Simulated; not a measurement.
# CH₄BClSi: a spread of methods and bases, part 2 of 2

Gaussian basis; the settings change from run to run.

## Step 7: HSE06/def2-TZVPD

Options: charge -1, multiplicity 2, atoms shaken by 0.03 Å, a point charge of -1.00 e beside it, D3(BJ) with three-body dispersion.

in.yaml

```yaml
crystal:
  periodic: [false, false, false]
  atoms:
    - {symbol: Cl, position_ang: [-1.176272, 2.552135, -0.889152]}
    - {symbol: C, position_ang: [-0.438062, 0.946396, -0.558439]}
    - {symbol: B, position_ang: [-0.200647, 0.385921, 0.721180]}
    - {symbol: Si, position_ang: [0.547062, -1.294435, 0.285719]}
    - {symbol: H, position_ang: [-0.194814, 0.526298, -1.613338]}
    - {symbol: H, position_ang: [-0.409527, 0.862236, 1.801539]}
    - {symbol: H, position_ang: [0.791711, -1.698066, -1.044021]}
    - {symbol: H, position_ang: [1.074402, -2.368848, 1.252709]}
basis:
  gaussian: {orbitals: def2-TZVPD, point_charges: [{charge: -1.00, position_ang: [3.819, -0.970, 0.499]}]}
total_charge: -1
magnetization: {spin_polarized: true, initial_magnetization: 1}
hamiltonian: {xc: {name: HSE06}, dispersion: d3bjatm}
```

Run with:

```bash
dft run in.yaml --threads 2 --pin off --events-out ev --progress --plain --max-ram 4352MiB
```

The log of the run, cut to the lines that bear on the results:

```text
Functional definition: HSE06
  name "HSE06"
  cite "Heyd, Scuseria & Ernzerhof, J. Chem. Phys. 118, 8207 (2003) doi:10.1063/1.1564060"
  cite "Krukau, Vydrov, Izmaylov & Scuseria, J. Chem. Phys. 125, 224106 (2006) doi:10.1063/1.2404663"
  cite "Heyd & Scuseria, J. Chem. Phys. 120, 7274 (2004) doi:10.1063/1.1668634"
  cite "Ernzerhof & Perdew, J. Chem. Phys. 109, 3313 (1998) doi:10.1063/1.476928"
  cite "Perdew, Burke & Ernzerhof, Phys. Rev. Lett. 77, 3865 (1996) doi:10.1103/PhysRevLett.77.3865"
  parent pbe
[...]
  # The whole range is PBE's own exchange, as in plane waves. The composition of these papers is wPBEh.
[...]
1147 factors; their error is unknown
145 factors; integrals over basis functions are off by at most 3.0e-6 eV
[...]
mean field -22166.02077681 eV, -814.5862388792 hartree, gradient 1.5e-5 eV, S^2 0.766940; 1 other end points of the search recorded, 0 dependent functions left out
reference -22166.02084636 eV, -814.5862414352 hartree; 24, 23 occupied and 175, 176 virtual orbitals, 1147 factors
Total energy: -22166.15549292 eV, -814.5911896049 hartree
```

Wall time 6.5 s (2 threads of AMD EPYC 9B14, shared host); peak memory 0.64 GiB.

⟨S²⟩ 0.767.

## Step 8: PBE0/def2-TZVPP

Set apart from the defaults: multiplicity 3, D3(BJ) with three-body dispersion, high accuracy.

in.yaml

```yaml
crystal:
  periodic: [false, false, false]
  atoms:
    - {symbol: Cl, position_ang: [-1.147895, 2.513950, -0.857524]}
    - {symbol: C, position_ang: [-0.437811, 0.979008, -0.592862]}
    - {symbol: B, position_ang: [-0.178525, 0.396719, 0.728622]}
    - {symbol: Si, position_ang: [0.594048, -1.275025, 0.317800]}
    - {symbol: H, position_ang: [-0.212339, 0.509680, -1.546643]}
    - {symbol: H, position_ang: [-0.409719, 0.877199, 1.791961]}
    - {symbol: H, position_ang: [0.797031, -1.688392, -1.095624]}
    - {symbol: H, position_ang: [1.087312, -2.370440, 1.198371]}
basis:
  gaussian: {orbitals: def2-TZVPP}
magnetization: {spin_polarized: true, initial_magnetization: 2}
hamiltonian: {xc: {name: PBE0}, dispersion: d3bjatm}
accuracy: high
output: {forces: true}
```

Launched as before.

The log of the run, cut to the lines that bear on the results:

```text
Functional definition: PBE0
  name "PBE0"
  cite "Adamo & Barone, J. Chem. Phys. 110, 6158 (1999) doi:10.1063/1.478522"
  cite "Perdew, Burke & Ernzerhof, Phys. Rev. Lett. 77, 3865 (1996) doi:10.1103/PhysRevLett.77.3865"
  parent pbe
[...]
3409 factors; integrals over basis functions are off by at most 3.0e-8 eV
[...]
mean field -22166.66519546 eV, -814.6099208279 hartree, gradient 6.2e-8 eV, S^2 2.011079; 0 other end points of the search recorded, 0 dependent functions left out
[...]
reference -22166.66519837 eV, -814.6099209348 hartree; 24, 22 occupied and 178, 180 virtual orbitals, 3409 factors
Total energy: -22166.83303441 eV, -814.6160887955 hartree
Atom 0 at    -1.147895     2.513950    -0.857524 Å, force     0.068888    -0.148869     0.100493 eV/Å
Atom 1 at    -0.437811     0.979008    -0.592862 Å, force    -0.888938     1.964019    -1.876917 eV/Å
Atom 2 at    -0.178525     0.396719     0.728622 Å, force     0.000518    -0.038321     1.386188 eV/Å
Atom 3 at     0.594048    -1.275025     0.317800 Å, force     1.012188    -2.204704     0.395295 eV/Å
Atom 4 at    -0.212339     0.509680    -1.546643 Å, force    -0.022084     0.046472     0.051277 eV/Å
Atom 5 at    -0.409719     0.877199     1.791961 Å, force    -0.017412     0.045277    -0.103351 eV/Å
Atom 6 at     0.797031    -1.688392    -1.095624 Å, force    -0.075057     0.163071    -0.018173 eV/Å
Atom 7 at     1.087312    -2.370440     1.198371 Å, force    -0.078103     0.173054     0.065188 eV/Å
Dipole moment:     0.009812    -0.018277    -0.117526 e Å
```

Wall time 20 s (2 threads of AMD EPYC 9B14, shared host); peak memory 1.3 GiB.

Largest force 2.858 eV/Å, dipole 0.57 D, ⟨S²⟩ 2.011.

## Step 9: wB97M-V/aug-pcseg-2

This run has multiplicity 3.

in.yaml: that of step 8 with these lines changed.

```diff
@@ -12,6 +12,4 @@
 basis:
-  gaussian: {orbitals: def2-TZVPP}
+  gaussian: {orbitals: aug-pcseg-2}
 magnetization: {spin_polarized: true, initial_magnetization: 2}
-hamiltonian: {xc: {name: PBE0}, dispersion: d3bjatm}
-accuracy: high
-output: {forces: true}
+hamiltonian: {xc: {name: wB97M-V}}
```

Launched as before.

The log of the run, cut to the lines that bear on the results:

```text
Functional definition: wB97M-V
  name "wB97M-V"
  cite "Mardirossian & Head-Gordon, J. Chem. Phys. 144, 214110 (2016) doi:10.1063/1.4952647"
  cite "Becke, J. Chem. Phys. 107, 8554 (1997) doi:10.1063/1.475007"
  cite "Vydrov & Van Voorhis, J. Chem. Phys. 133, 244103 (2010) doi:10.1063/1.3521275"
  # Of w^i u^j: cxij and so on, Table III.
[...]
  gx(w, u) = 1 - cx + cx01*u + cx10*w
  gss(w, u) = css00 + css04*u^4 + css10*w + css20*w^2 + css43*w^4*u^3
  gos(w, u) = cos00 + cos10*w + (cos20 + cos21*u)*w^2 + (cos60 + cos61*u)*w^6
[...]
      + integral(e_c_pw_mod_opposite_spin*gos(b97_w_opposite, b97_u_opposite)) + vv10(b, c)
1313 factors; their error is unknown
549 factors; integrals over basis functions are off by at most 3.4e-5 eV
[...]
mean field -22174.13457680 eV, -814.8844155292 hartree, gradient 2.3e-5 eV, S^2 2.005422; 0 other end points of the search recorded, 0 dependent functions left out
reference -22174.13466470 eV, -814.8844187593 hartree; 24, 22 occupied and 260, 262 virtual orbitals, 1313 factors
Total energy: -22174.13466470 eV, -814.8844187593 hartree
```

Run time: 29 s. Hardware: 2 threads of AMD EPYC 9B14, shared host; peak memory 1.2 GiB.

⟨S²⟩ 2.005.

## Step 10: SVWN5/def2-mTZVPP

in.yaml: that of step 9 with these lines changed.

```diff
@@ -12,4 +12,4 @@
 basis:
-  gaussian: {orbitals: aug-pcseg-2}
-magnetization: {spin_polarized: true, initial_magnetization: 2}
-hamiltonian: {xc: {name: wB97M-V}}
+  gaussian: {orbitals: def2-mTZVPP}
+hamiltonian: {xc: {name: SVWN5}}
+output: {forces: true}
```

Same command.

The log of the run, cut to the lines that bear on the results:

```text
Functional definition: SVWN5
  name "SVWN5"
  cite "Dirac, Proc. Camb. Phil. Soc. 26, 376 (1930) doi:10.1017/S0305004100016108"
  cite "Slater, Phys. Rev. 81, 385 (1951) doi:10.1103/PhysRev.81.385"
  cite "Vosko, Wilk & Nusair, Can. J. Phys. 58, 1200 (1980) doi:10.1139/p80-159"
[...]
1096 factors; their error is unknown
[...]
mean field -22087.76557078 eV, -811.7104131009 hartree, gradient 2.7e-5 eV, S^2 0.000000; 0 other end points of the search recorded, 0 dependent functions left out
[...]
reference -22087.76561244 eV, -811.7104146320 hartree; 23, 23 occupied and 89, 89 virtual orbitals, 1096 factors
Total energy: -22087.76561244 eV, -811.7104146320 hartree
Atom 0 at    -1.147895     2.513950    -0.857524 Å, force    -0.053054     0.114091     0.003704 eV/Å
Atom 1 at    -0.437811     0.979008    -0.592862 Å, force    -0.011636     0.018374     0.426127 eV/Å
Atom 2 at    -0.178525     0.396719     0.728622 Å, force     0.063785    -0.134438    -0.294010 eV/Å
Atom 3 at     0.594048    -1.275025     0.317800 Å, force    -0.104739     0.225341     0.129456 eV/Å
Atom 4 at    -0.212339     0.509680    -1.546643 Å, force     0.083162    -0.172511    -0.377380 eV/Å
Atom 5 at    -0.409719     0.877199     1.791961 Å, force    -0.039357     0.082316     0.184390 eV/Å
Atom 6 at     0.797031    -1.688392    -1.095624 Å, force     0.009552    -0.016939    -0.186249 eV/Å
Atom 7 at     1.087312    -2.370440     1.198371 Å, force     0.052286    -0.116234     0.113962 eV/Å
Dipole moment:     0.190955    -0.411666    -0.133131 e Å
```

It took 0.7 s on 2 threads of AMD EPYC 9B14, shared host.

Largest force 0.427 eV/Å, dipole 2.27 D.

## Step 11: The runs in one table

```
              level  charge  multiplicity               geometry  functions  energy (eV)   time
     revPBE/cc-pVTZ       0             1  relaxed, point charge        184   -22174.187  1.5 s
PBEsol/ANO-RCC-VTZP       0             1                relaxed        184   -22180.483  4.4 s
     r2SCAN/cc-pVTZ      -1             2                 scaled        184   -22171.414   11 s
     CCSD(T)/6-31G*       0             1                relaxed         76   -22141.015  1.8 s
 r2SCANh/def2-mTZVP       0             1  relaxed, point charge         94   -22174.611  4.2 s
   HSE06/def2-TZVPD      -1             2   shaken, point charge        199   -22166.155  6.5 s
    PBE0/def2-TZVPP       0             3                relaxed        202   -22166.833   20 s
wB97M-V/aug-pcseg-2       0             3                relaxed        284   -22174.135   29 s
  SVWN5/def2-mTZVPP       0             1                relaxed        112   -22087.766  0.7 s
```

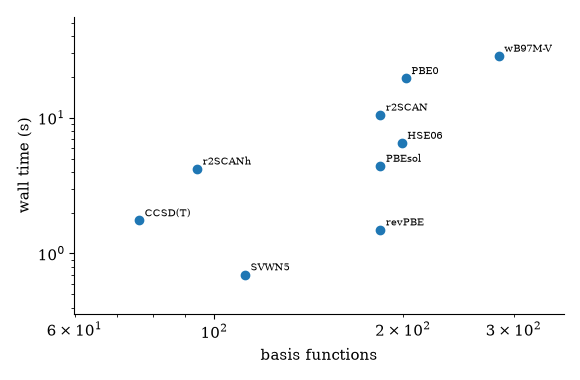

Wall time against the number of basis functions (shared host).

## Step 12: Results

This closing draws on all 2 parts.

```
                                         quantity                      value
                                             runs                          9
                                         quickest   SVWN5/def2-mTZVPP, 0.7 s
                                          slowest  wB97M-V/aug-pcseg-2, 29 s
spread of total energies, same state and geometry                    92.7 eV
```

In words: Run time spans a factor of 41, from SVWN5/def2-mTZVPP to wB97M-V/aug-pcseg-2. The jobs differ in tasks and options as well as level. Total energies at one charge and spin differ by 93 eV between levels, so only differences within one level mean anything. Some of these runs are scalar-relativistic and others not, which shifts the totals of all-electron atoms past neon by eV; core potentials, where a basis has them, take the core out of the total altogether. At the PBE0-D4/def2-TZVP geometry and in the same state, runs without warnings or point charges leave forces up to 0.43 eV/Å (SVWN5/def2-mTZVPP).
